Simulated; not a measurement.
# GaN (P6_3mc): Sb_N, q = +1

Aim: the structure, spin and electronic states of Sb_N in GaN (P6_3mc) with charge +1. The model is a cell of 72 host atoms with 1 N taken out and 1 Sb put in.

Calculated with an electronic-structure code; plane-wave PAW DFT, r2SCAN; relaxation and single points of a defect supercell at fixed charge in a uniform background.

## (1) Starting point

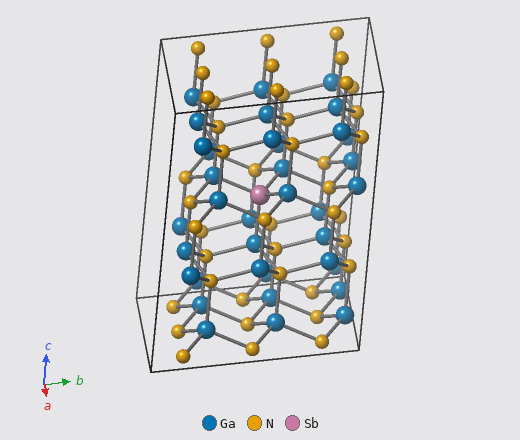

The cell as given, slightly off an axis (gallium blue, nitrogen orange, antimony pink). Some periodic images of atoms are drawn too.

The cell holds 72 atoms: 36 Ga, 35 N and 1 Sb. Cell: a = 9.550 Å, b = 9.550 Å, c = 10.368 Å, α = 90.0°, β = 90.0°, γ = 120.0°. It derives from GaN (space group P6_3mc). Nearest the centre at fractional (0.556, 0.444, 0.438): Sb35 at 0.00 Å, Ga26 at 1.95 Å, Ga58 at 1.95 Å, Ga34 at 1.95 Å, Ga33 at 1.95 Å, N28 at 3.18 Å, N32 at 3.18 Å, N60 at 3.18 Å. The cell carries charge +1.

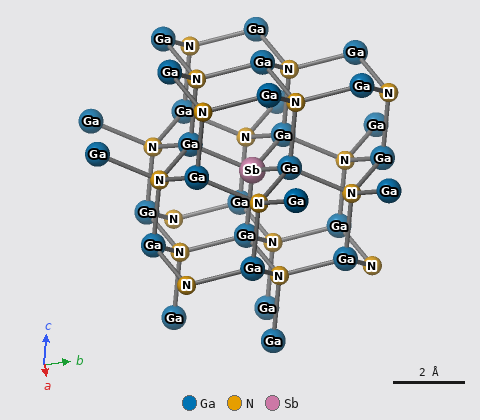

The atoms within 5 Å of the centre.

Structure file:

```xyz
72
Lattice="9.5498 0.0000 0.0000 -4.7749 8.2704 0.0000 0.0000 0.0000 10.3677" Properties=species:S:1:pos:R:3 pbc="T T T"
Ga    1.5916    0.9189    2.5873
Ga    0.0000    1.8379    5.1792
N     1.5916    0.9189    4.5405
N     0.0000    1.8379    1.9486
Ga    1.5916    0.9189    7.7711
Ga    0.0000    1.8379   10.3630
N     1.5916    0.9189    9.7243
N     0.0000    1.8379    7.1324
Ga    0.0000    3.6757    2.5873
Ga   -1.5916    4.5947    5.1792
N     0.0000    3.6757    4.5405
N    -1.5916    4.5947    1.9486
Ga    0.0000    3.6757    7.7711
Ga   -1.5916    4.5947   10.3630
N     0.0000    3.6757    9.7243
N    -1.5916    4.5947    7.1324
Ga   -1.5916    6.4325    2.5873
Ga   -3.1833    7.3515    5.1792
N    -1.5916    6.4325    4.5405
N    -3.1833    7.3515    1.9486
Ga   -1.5916    6.4325    7.7711
Ga   -3.1833    7.3515   10.3630
N    -1.5916    6.4325    9.7243
N    -3.1833    7.3515    7.1324
Ga    4.7749    0.9189    2.5873
Ga    3.1833    1.8379    5.1792
N     4.7749    0.9189    4.5405
N     3.1833    1.8379    1.9486
Ga    4.7749    0.9189    7.7711
Ga    3.1833    1.8379   10.3630
N     4.7749    0.9189    9.7243
N     3.1833    1.8379    7.1324
Ga    3.1833    3.6757    2.5873
Ga    1.5916    4.5947    5.1792
Sb    3.1833    3.6757    4.5405
N     1.5916    4.5947    1.9486
Ga    3.1833    3.6757    7.7711
Ga    1.5916    4.5947   10.3630
N     3.1833    3.6757    9.7243
N     1.5916    4.5947    7.1324
Ga    1.5916    6.4325    2.5873
Ga    0.0000    7.3515    5.1792
N     1.5916    6.4325    4.5405
N     0.0000    7.3515    1.9486
Ga    1.5916    6.4325    7.7711
Ga    0.0000    7.3515   10.3630
N     1.5916    6.4325    9.7243
N     0.0000    7.3515    7.1324
Ga    7.9582    0.9189    2.5873
Ga    6.3665    1.8379    5.1792
N     7.9582    0.9189    4.5405
N     6.3665    1.8379    1.9486
Ga    7.9582    0.9189    7.7711
Ga    6.3665    1.8379   10.3630
N     7.9582    0.9189    9.7243
N     6.3665    1.8379    7.1324
Ga    6.3665    3.6757    2.5873
Ga    4.7749    4.5947    5.1792
N     6.3665    3.6757    4.5405
N     4.7749    4.5947    1.9486
Ga    6.3665    3.6757    7.7711
Ga    4.7749    4.5947   10.3630
N     6.3665    3.6757    9.7243
N     4.7749    4.5947    7.1324
Ga    4.7749    6.4325    2.5873
Ga    3.1833    7.3515    5.1792
N     4.7749    6.4325    4.5405
N     3.1833    7.3515    1.9486
Ga    4.7749    6.4325    7.7711
Ga    3.1833    7.3515   10.3630
N     4.7749    6.4325    9.7243
N     3.1833    7.3515    7.1324
```

Known beforehand: the electronic dielectric constant, (5.83, 5.83, 6.02), and the static one, (10.10, 10.10, 11.19), computed on the host (DFPT, PBEsol, on the r2SCAN cell), and a cell off the functional's own equilibrium shifts the ionic part.

The cell's shortest repeat is 9.5 Å.

The total moment is held at 1 μB.

## (2) Relaxing the atoms, r2SCAN

Random displacements of about 0.05 Å break the site symmetry at the start, so that the relaxation can reach a distorted minimum if there is one. Forces are taken at one point at (¼, ¼, ¼). The cell holds 1 electron fewer than the neutral one, with a uniform background that keeps it neutral on the whole. The electron count is odd, so at least one spin is unpaired; this run locks the moment at 1 μB.

The input, qp1_M1.relax/input.yaml:

```yaml
crystal:
  lattice:
    - [9.54981763, 0.0, 0.0]
    - [-4.77490882, 8.27038467, 0.0]
    - [0.0, 0.0, 10.36766323]
  atoms:
    - { symbol: Ga, position: [0.22222222, 0.11111111, 0.24955312] }
    - { symbol: Ga, position: [0.11111111, 0.22222222, 0.49955312] }
    - { symbol: "N", position: [0.22222222, 0.11111111, 0.43794688] }
    - { symbol: "N", position: [0.11111111, 0.22222222, 0.18794688] }
    - { symbol: Ga, position: [0.22222222, 0.11111111, 0.74955312] }
    - { symbol: Ga, position: [0.11111111, 0.22222222, 0.99955312] }
    - { symbol: "N", position: [0.22222222, 0.11111111, 0.93794688] }
    - { symbol: "N", position: [0.11111111, 0.22222222, 0.68794688] }
    - { symbol: Ga, position: [0.22222222, 0.44444444, 0.24955312] }
    - { symbol: Ga, position: [0.11111111, 0.55555556, 0.49955312] }
    - { symbol: "N", position: [0.22222222, 0.44444444, 0.43794688] }
    - { symbol: "N", position: [0.11111111, 0.55555556, 0.18794688] }
    - { symbol: Ga, position: [0.22222222, 0.44444444, 0.74955312] }
    - { symbol: Ga, position: [0.11111111, 0.55555556, 0.99955312] }
    - { symbol: "N", position: [0.22222222, 0.44444444, 0.93794688] }
    - { symbol: "N", position: [0.11111111, 0.55555556, 0.68794688] }
    - { symbol: Ga, position: [0.22222222, 0.77777778, 0.24955312] }
    - { symbol: Ga, position: [0.11111111, 0.88888889, 0.49955312] }
    - { symbol: "N", position: [0.22222222, 0.77777778, 0.43794688] }
    - { symbol: "N", position: [0.11111111, 0.88888889, 0.18794688] }
    - { symbol: Ga, position: [0.22222222, 0.77777778, 0.74955312] }
    - { symbol: Ga, position: [0.11111111, 0.88888889, 0.99955312] }
    - { symbol: "N", position: [0.22222222, 0.77777778, 0.93794688] }
    - { symbol: "N", position: [0.11111111, 0.88888889, 0.68794688] }
    - { symbol: Ga, position: [0.55555556, 0.11111111, 0.24955312] }
    - { symbol: Ga, position: [0.44444444, 0.22222222, 0.49955312] }
    - { symbol: "N", position: [0.55555556, 0.11111111, 0.43794688] }
    - { symbol: "N", position: [0.44444444, 0.22222222, 0.18794688] }
    - { symbol: Ga, position: [0.55555556, 0.11111111, 0.74955312] }
    - { symbol: Ga, position: [0.44444444, 0.22222222, 0.99955312] }
    - { symbol: "N", position: [0.55555556, 0.11111111, 0.93794688] }
    - { symbol: "N", position: [0.44444444, 0.22222222, 0.68794688] }
    - { symbol: Ga, position: [0.55555556, 0.44444444, 0.24955312] }
    - { symbol: Ga, position: [0.44444444, 0.55555556, 0.49955312] }
    - { symbol: Sb, position: [0.55555556, 0.44444444, 0.43794688] }
    - { symbol: "N", position: [0.44444444, 0.55555556, 0.18794688] }
    - { symbol: Ga, position: [0.55555556, 0.44444444, 0.74955312] }
    - { symbol: Ga, position: [0.44444444, 0.55555556, 0.99955312] }
    - { symbol: "N", position: [0.55555556, 0.44444444, 0.93794688] }
    - { symbol: "N", position: [0.44444444, 0.55555556, 0.68794688] }
    - { symbol: Ga, position: [0.55555556, 0.77777778, 0.24955312] }
    - { symbol: Ga, position: [0.44444444, 0.88888889, 0.49955312] }
    - { symbol: "N", position: [0.55555556, 0.77777778, 0.43794688] }
    - { symbol: "N", position: [0.44444444, 0.88888889, 0.18794688] }
    - { symbol: Ga, position: [0.55555556, 0.77777778, 0.74955312] }
    - { symbol: Ga, position: [0.44444444, 0.88888889, 0.99955312] }
    - { symbol: "N", position: [0.55555556, 0.77777778, 0.93794688] }
    - { symbol: "N", position: [0.44444444, 0.88888889, 0.68794688] }
    - { symbol: Ga, position: [0.88888889, 0.11111111, 0.24955312] }
    - { symbol: Ga, position: [0.77777778, 0.22222222, 0.49955312] }
    - { symbol: "N", position: [0.88888889, 0.11111111, 0.43794688] }
    - { symbol: "N", position: [0.77777778, 0.22222222, 0.18794688] }
    - { symbol: Ga, position: [0.88888889, 0.11111111, 0.74955312] }
    - { symbol: Ga, position: [0.77777778, 0.22222222, 0.99955312] }
    - { symbol: "N", position: [0.88888889, 0.11111111, 0.93794688] }
    - { symbol: "N", position: [0.77777778, 0.22222222, 0.68794688] }
    - { symbol: Ga, position: [0.88888889, 0.44444444, 0.24955312] }
    - { symbol: Ga, position: [0.77777778, 0.55555556, 0.49955312] }
    - { symbol: "N", position: [0.88888889, 0.44444444, 0.43794688] }
    - { symbol: "N", position: [0.77777778, 0.55555556, 0.18794688] }
    - { symbol: Ga, position: [0.88888889, 0.44444444, 0.74955312] }
    - { symbol: Ga, position: [0.77777778, 0.55555556, 0.99955312] }
    - { symbol: "N", position: [0.88888889, 0.44444444, 0.93794688] }
    - { symbol: "N", position: [0.77777778, 0.55555556, 0.68794688] }
    - { symbol: Ga, position: [0.88888889, 0.77777778, 0.24955312] }
    - { symbol: Ga, position: [0.77777778, 0.88888889, 0.49955312] }
    - { symbol: "N", position: [0.88888889, 0.77777778, 0.43794688] }
    - { symbol: "N", position: [0.77777778, 0.88888889, 0.18794688] }
    - { symbol: Ga, position: [0.88888889, 0.77777778, 0.74955312] }
    - { symbol: Ga, position: [0.77777778, 0.88888889, 0.99955312] }
    - { symbol: "N", position: [0.88888889, 0.77777778, 0.93794688] }
    - { symbol: "N", position: [0.77777778, 0.88888889, 0.68794688] }
  host:
    repeats: [3, 3, 2]
    atoms:
      - { symbol: Ga, position: [0.66666667, 0.33333333, 0.49910624] }
      - { symbol: Ga, position: [0.33333333, 0.66666667, 0.99910624] }
      - { symbol: "N", position: [0.66666667, 0.33333333, 0.87589376] }
      - { symbol: "N", position: [0.33333333, 0.66666667, 0.37589376] }
total_charge: 1
basis:
  ecutwfc: 500
  xc_grid: 2
hamiltonian:
  xc: r2scan
  pseudopotentials: { kind: paw, paw: { folder: soft_1 } }
kpoints:
  mp_grid: { grid: [1, 1, 1], shift: [0.25, 0.25, 0.25] }
magnetization:
  spin_polarized: true
  initial_magnetization: 1
  spin_locking: { lock_magnetization: hard }
scf:
  occupations: { method: fixed }
  max_iter: 60
output:
  forces: true
  charged_corrections:
    epsilon: [5.83, 5.83, 6.02]
    static_epsilon: [10.1, 10.1, 11.19]
    defect_position: [0.555556, 0.444444, 0.437947]
relax:
  f_tol: 0.02
  max_steps: 80
  random_displacement: { amplitude: 0.05, seed: 1924 }
checkpoint:
  write: "../qp1_M1.relax.run"
  compress: false
  write_wavefunctions: true
  write_every: 100000
```

Command:

```bash
$ dft run input.yaml --threads 4 --pin off --max-ram 15073MiB --backend cpu --events-out ev --progress --plain --runs-dir out
```

Numbers of over 12 decimals in the logs are rounded to 6 here.

Log:

```text
[... repeated set-up lines and file paths are left out, and long positions are rounded to six places ...]
Warning: This run holds its total moment fixed (magnetization.spin_locking.lock_magnetization: hard) and mixes its density by anderson or broyden (scf.mixing.algorithm, typed or taken by auto). [...]
Engine: dft, aarch64-unknown-linux-gnu
Pseudopotentials: kind: paw
Pseudopotential: Ga, paw, valence charge 13, recommended cutoff 500 eV (meta_gga), soft_1/Ga.paw
Pseudopotential: N, paw, valence charge 5, recommended cutoff 500 eV (meta_gga), soft_1/N.paw
Pseudopotential: Sb, paw, valence charge 15, recommended cutoff 500 eV (meta_gga), soft_1/Sb.paw
Functional definition: r2SCAN
  parameter k0 = 0.174
  parameter k1 = 0.065
  parameter a1 = 4.9479
  exchange = r2scan_x(k0 = k0, k1 = k1, a1 = a1)
  correlation = r2scan_c
Crystal: 72 atoms, lattice volume = 818.845 Å³
Basis set: ecut = 500 eV, 20899 PW (Γ), exchange–correlation on 144×144×160 points (8 copies of the dense FFT grid, shifted against one another)
Bands: 401, of which v1, the nominal top of the filled ones, is band 329 counted from 1 (328 counted from 0)
Symmetry: 1 space group operations
k-points: 1
Non-local potential: Ga, projectors of the file, l = 0: 2, l = 1: 2, l = 2: 3, l = 3: 1
Non-local potential: N, projectors of the file, l = 0: 2, l = 1: 2, l = 2: 1
Non-local potential: Sb, projectors of the file, l = 0: 2, l = 1: 2, l = 2: 2, l = 3: 1
PAW form: soft (Blöchl's): semilocal exchange-correlation on the pseudo side does not see the compensation charge
PAW frozen core: Ga, regenerated for the run's functional (the file was generated under x = pbe(κ = 0.804, μ = 0.219515), c = pbe(β = 0.066725))
PAW frozen core: N, regenerated for the run's functional (the file was generated under x = pbe(κ = 0.804, μ = 0.219515), c = pbe(β = 0.066725))
PAW frozen core: Sb, regenerated for the run's functional (the file was generated under x = pbe(κ = 0.804, μ = 0.219515), c = pbe(β = 0.066725))
PAW one-centre angular grid: Ga, 590 points (default); XC on 160 Gauss nodes
PAW one-centre angular grid: N, 302 points (default); XC on 160 Gauss nodes
PAW one-centre angular grid: Sb, 590 points (default); XC on 160 Gauss nodes
Initial density: superposition of atomic densities (chi_scale 0.1, normalization cell, long waves kept (reshape's long-wave potential 0.18 eV rms))
Starting moments: Σ|m| = 1 μB on 72 of 72 sites
Initial wavefunctions: pseudopotential atomic-orbital guess
Functional: x = r2scan, c = r2scan; τ floored in thin density (d = 2e-4 eV/Å³)
SCF iter   1: F=—  HF=-156474.520486 eV  |F-HF|=—  |Δ(HF+E_count)|=         —  Δρ=5.93e-2 (↑5.86e-2 ↓5.93e-2)  dr2=8.75e1  dr2_τ=2.45e0  dr2_m=4.25e-2  M=1.000 μB ∫|m|=1.040 μB  β_m=1.20  ethr=3.10e-3  ⟨swp⟩=5.0  Hψ=2762  notcnv=0  defer=138
preconditioner: auto → Resta (q_TF=auto, 2.630 Å⁻¹)  ε∞=4.3  [insulator: Δε(μ)=0.085 eV  Ē_g=18.313 eV  n_scr=236 (ndim 8)  ℏωp=33.3 eV  f_vac=0.000  ε∞_Penn≈4.3]
spin=Collinear: Resta preconditioning applied to the charge; magnetization (m = ρ↑ − ρ↓) channel mixes plain (no charge-response kernel on spin).
SCF iter   2: F=—  HF=-156459.990342 eV  |F-HF|=—  |Δ(HF+E_count)|=    1.45e1  Δρ=3.77e-2 (↑3.77e-2 ↓3.72e-2)  dr2=3.17e1  dr2_τ=1.26e-1  dr2_m=2.64e-3  M=1.000 μB ∫|m|=1.201 μB  β_m=1.20  ethr=3.10e-3  ⟨swp⟩=2.0  Hψ=1501  notcnv=0  defer=136  κ⁻¹=1.0e0(r=1)
SCF iter   3: F=—  HF=-156457.429211 eV  |F-HF|=—  |Δ(HF+E_count)|=    2.56e0  Δρ=1.71e-2 (↑1.67e-2 ↓1.71e-2)  dr2=5.49e0  dr2_τ=2.88e-2  dr2_m=1.85e-3  M=1.000 μB ∫|m|=1.270 μB  β_m=1.20  ethr=3.10e-3  ⟨swp⟩=2.0  Hψ=1298  notcnv=0  defer=135  κ⁻¹=7.6e-2(r=2)
[...]
Magnetization: 1.0000 μB (329.0000 up, 328.0000 down)
Absolute magnetization: 1.1695 μB (∫|ρ↑−ρ↓|, with the PAW one-centre terms)
Spin contamination: 0.0047 ħ² per cell (⟨S²⟩ above its minimum at these occupations)
Per-site moments (μB) at R_I (Å): [(4.7827151496826614e-5, 0.800250), (-0.000365541, 0.800082), (0.00185468, 0.780792), [... 69 left out ...]
Free energy (F): -156469.897574 eV
Harris-Foulkes:  -156469.897574 eV  (|F-HF|=2.86e-8)
Internal energy: -156469.897574 eV  (E = F + TS)
E sigma→0 (E₀):  -156469.897574 eV
Fermi energy:    10.302364 (↑ 10.203826, ↓ 10.302364) eV
--- Per-component energies (eV) ---
  E_band       = -493.463844
  E_kinetic    = 8709.448413
  E_local      = -51707.046776  (includes V_loc(G=0)·N_el)
  E_nonlocal   = -1553.165310
  E_hartree    = 32728.865873
  E_xc         = -4206.456854
  E_vxc        = -5057.712973  (∫ρ·V_xc dr)
  E_paw        = -81524.582122  (= ΣΔE_a)
  E_vpaw       = -16618.174249  (= ΣTr[D̂ρ^β])
  E_aug_tail   = 0.001005  (compensation charges beyond the density's cutoff)
  E_vtau       = 275.453528  (kinetic-family band-sum trace: ∫τ·v_τ [+ j·A + Jᵃ·Aᵃ] dr)
  E_ewald      = -58892.922739
  E_core_change = -24.039063  (= ΣΔE_core)
  E_smearing   = -0.000000  (= −TS)
  E_closure    = 0.000000  (closes the sum)
  E_deformation_potential = 18.513297  (in the stress; not in F)
  Σ components = -156469.897574   (vs F -156469.897574, Δ=0.00e0)
--- Forces (eV/Å), atoms counted from 1 ---
  atom   1  Ga    -0.00377063     0.00074246     0.00217942
  atom   2  Ga    -0.00334950     0.00101773    -0.00053928
  [... 23 atoms left out ...]
  atom  26  Ga    -0.00358536     0.01071885     0.00340952
  [... 1 atom left out ...]
  atom  28  N     -0.00024278    -0.00416164    -0.00393035
  [... 3 atoms left out ...]
  atom  32  N     -0.00058112     0.00379177    -0.00097367
  atom  33  Ga    -0.00169284    -0.00221920    -0.00030202
  atom  34  Ga    -0.00050177    -0.00175601     0.00975116
  atom  35  Sb     0.00676834    -0.00354128     0.01346615
  atom  36  N     -0.00248127     0.00067237     0.00092451
  [... 21 atoms left out ...]
  atom  58  Ga    -0.01627616    -0.00592004     0.00661604
  [... 1 atom left out ...]
  atom  60  N      0.00402226     0.00178754    -0.00619932
  [... 3 atoms left out ...]
  atom  64  N     -0.00236204    -0.00077880    -0.00229354
  [... 8 atoms left out ...]
  max |Σ_I F_I| component: 6.20e-3 eV/Å
--- Charged-cell corrections in eV (Makov–Payne, q = +1.000 e, ε = [10.100, 10.100, 11.190]) ---
  F (periodic)     = -156469.897574  (uncorrected; the corrections below are reported, never added to it)
  E_corr1          = +0.209877  (monopole, q²α_M/2ε̄L, of the cell on which ε is isotropic)
  F Makov-Payne    = -156469.687697  (F + E_corr1; no measured alignment; for a localised charge, not one spread in a band: unchecked)
  no potential alignment in this run, which stands beside a crystal: run the host's input off dft write-host-input, and read the two finished runs by dft place-levels (neither reads a slab, a wire or a sheet, whose cell leaves a vacuum)
--- Band table (eV) ---
  k-point 0 ↑: bands = ["-18.0988", "-18.0281", "-18.0042", "-17.8538", [... 393 left out ...] "19.0853", "19.1359", "19.2345", "19.3080"]
  k-point 0 ↓: bands = ["-17.9954", "-17.9483", "-17.9247", "-17.8392", [... 393 left out ...] "19.1071", "19.1626", "19.2522", "19.3323"]
--- Relaxed structure (7 steps of the walk, 6 accepted, 0 SCFs on fresh bases) ---
  F+E_penalty+E_count = -156469.89757353 eV   max|allowed force component| = 1.626e-2 eV/Å
  atoms:
    - { symbol: Ga, position: [0.223007, 0.110468, 0.247760] }
    - { symbol: Ga, position: [0.108992, 0.220505, 0.499609] }
    [... 23 atoms left out ...]
    - { symbol: Ga, position: [0.417875, 0.179877, 0.516662] }
    [... 1 atom left out ...]
    - { symbol: N, position: [0.439063, 0.211967, 0.174054] }
    [... 3 atoms left out ...]
    - { symbol: N, position: [0.439769, 0.213471, 0.699175] }
    - { symbol: Ga, position: [0.555905, 0.443363, 0.196152] }
    - { symbol: Ga, position: [0.419479, 0.579897, 0.519573] }
    - { symbol: Sb, position: [0.554379, 0.444734, 0.426589] }
    - { symbol: N, position: [0.440032, 0.559369, 0.174792] }
    [... 21 atoms left out ...]
    - { symbol: Ga, position: [0.819364, 0.581398, 0.516571] }
    [... 1 atom left out ...]
    - { symbol: N, position: [0.787268, 0.560120, 0.174055] }
    [... 3 atoms left out ...]
    - { symbol: N, position: [0.785713, 0.559502, 0.699111] }
    [... 8 atoms left out ...]
[key lines of the parts left out:]
SCF converged after 2 iterations
```

Elapsed: 10 min, on 4 threads of Arm Neoverse V1, shared host; peak memory 5.1 GiB; 41 min of CPU time.

The steps of the relaxation:

| step | energy less that of the first step (eV) | largest force component (eV/Å) |
| --- | --- | --- |
| 1 | 0.0000 | 16.2758 |
| 2 | -8.7938 | 6.0880 |
| 3 | -12.2302 | 1.9682 |
| 4 | -12.6968 | 0.5207 |
| 5 | -12.5913 | 0.6968 |
| 6 | -12.7375 | 0.0697 |
| 7 | -12.7382 | 0.0163 |

Relaxation step 5 was tried and not accepted.

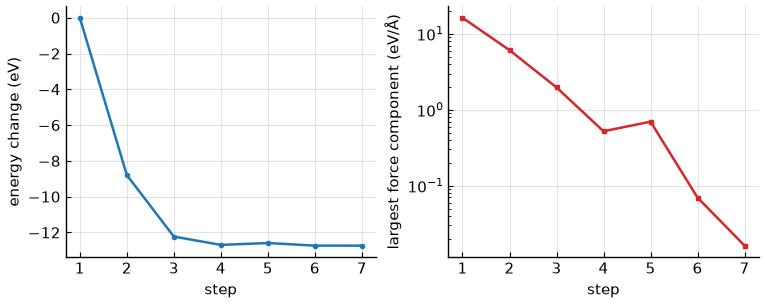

Energy and largest force along the relaxation.

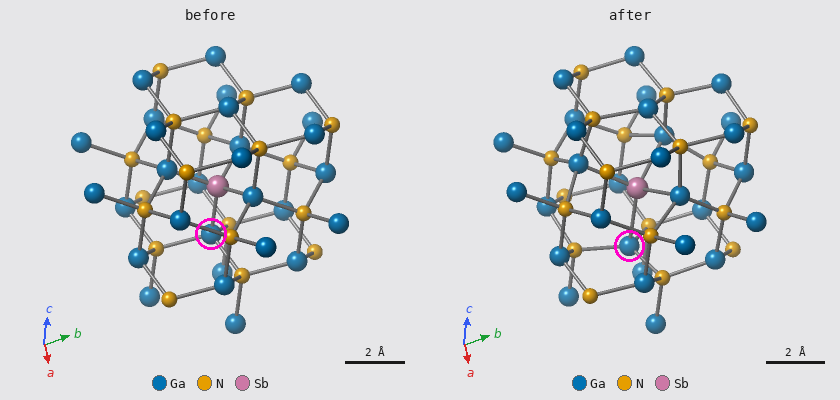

Before and after: the atoms that start within 5 Å of the centre. Ga33, which moves most, is ringed if it is among them.

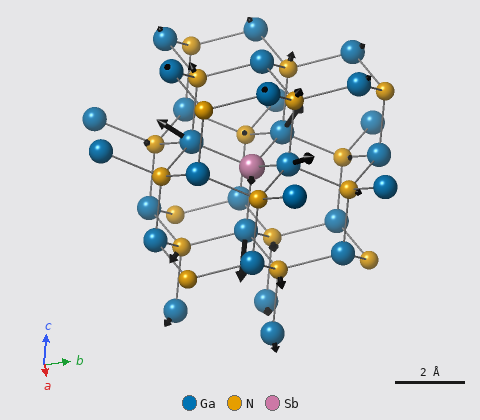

Displacements in the relaxation from the typed sites near the centre, exaggerated, the mean shift taken out; the longest in the cell stands for 0.55 Å.

The atoms that moved most (Å, from the sites as typed, ahead of the random displacement, the mean shift of all atoms taken out):

| atom | dx | dy | dz | length |
| --- | --- | --- | --- | --- |
| Ga33 | 0.013 | -0.007 | -0.549 | 0.549 |
| Ga34 | -0.350 | 0.203 | 0.212 | 0.457 |
| Ga26 | -0.047 | -0.349 | 0.182 | 0.396 |
| Ga58 | 0.278 | 0.215 | 0.181 | 0.396 |
| N28 | 0.002 | -0.083 | -0.139 | 0.162 |
| N60 | 0.073 | 0.039 | -0.139 | 0.162 |
| N36 | -0.056 | 0.033 | -0.132 | 0.147 |
| N32 | 0.002 | -0.071 | 0.121 | 0.140 |

The largest force component ends at 0.0163 eV/Å, within the tolerance of 0.02 eV/Å. The energy fell by 12.74 eV, counted from the randomly displaced start.

Neighbours of Sb35 at the end:

| atom | distance (Å) |
| --- | --- |
| Ga26 | 2.382 |
| Ga58 | 2.382 |
| Ga33 | 2.389 |
| Ga34 | 2.433 |
| N27 | 3.221 |
| N59 | 3.221 |
| N11 | 3.221 |
| N43 | 3.222 |
| N36 | 3.225 |
| N28 | 3.250 |
| N60 | 3.250 |
| N3 | 3.265 |
| N67 | 3.266 |

(Continued in part 2 of 2.)

[Logs are printed without paths, hosts, clocks, repeated set-up lines and the standing remarks that a program may print on its own settings, such as how far it seeks lower states.]

[Hosts, paths, dates, database ids (printed as entryN), source tags and the programs' standing remarks are cut or masked in the printed files.]

[A defect's name tells the site on which it was built; relaxed atoms can leave that site.]

[For some hosts the program warned that the k-mesh of the response run may be too coarse for force constants and the static dielectric constant; such warnings are not shown here.]
